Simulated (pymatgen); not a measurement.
# X-ray and neutron powder patterns of Ti₅Al₂C₃

Ti₅Al₂C₃ in the trigonal space group R3̄m, a = 3.073 Å and c = 48.619 Å (computed by DFT). Both patterns were computed from this one structure by kinematic theory, for Co Kα radiation (1.7903 Å) and neutrons of 2.52 Å (nuclear scattering alone). The axis Q = 4π sin θ/λ doesn’t depend on the wavelength, so lines of the same planes stand at the same place.

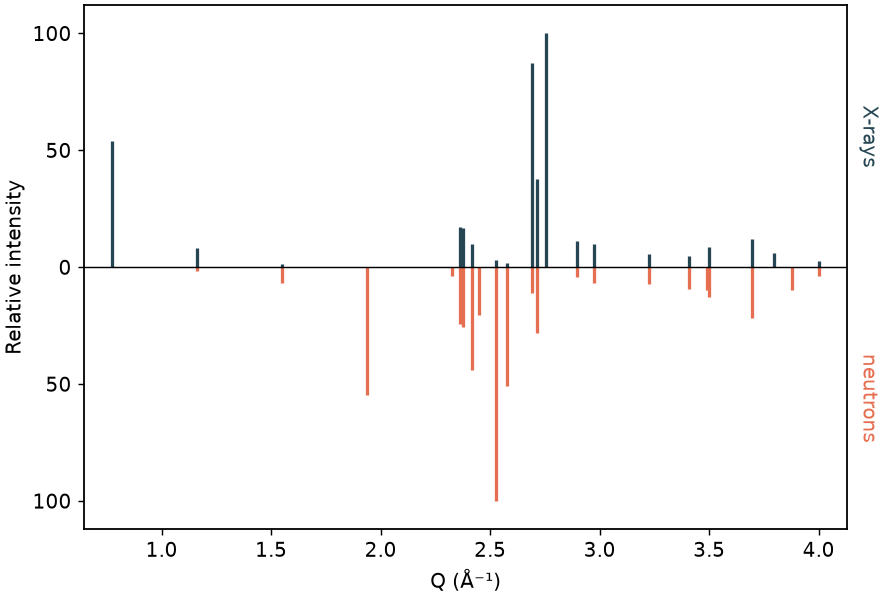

In the range that both cover, (0 1 11) (d = 2.280 Å) is the strongest line with X-rays and (107) (d = 2.485 Å) with neutrons. (107) goes from 3 % with X-rays to 100 % with neutrons. (1 0 10) goes from 87 % with X-rays to 11 % with neutrons. X-rays scatter from electrons, so Ti with 22 of them outweighs C with 6, and the atoms' scattering falls off towards high Q. Neutrons scatter from nuclei, without such a fall-off, and with scattering lengths that have nothing to do with the number of electrons: −3.4 fm for Ti, 3.4 fm for Al and 6.6 fm for C. The negative sign of Ti means a phase opposite to that of the other nuclei. Both patterns are scaled to their strongest line in the range shown, and some weak lines are left out. Whether Ti₅Al₂C₃ takes this structure at room conditions isn't tested here.

Measured cost of the runs behind these results (pymatgen, Ti5Al2C3), all on 1 thread of Arm Neoverse V2, shared host:

| run | wall time |
| --- | --- |
| X-ray powder pattern | 1.2 s |
| neutron powder pattern | 1.2 s |
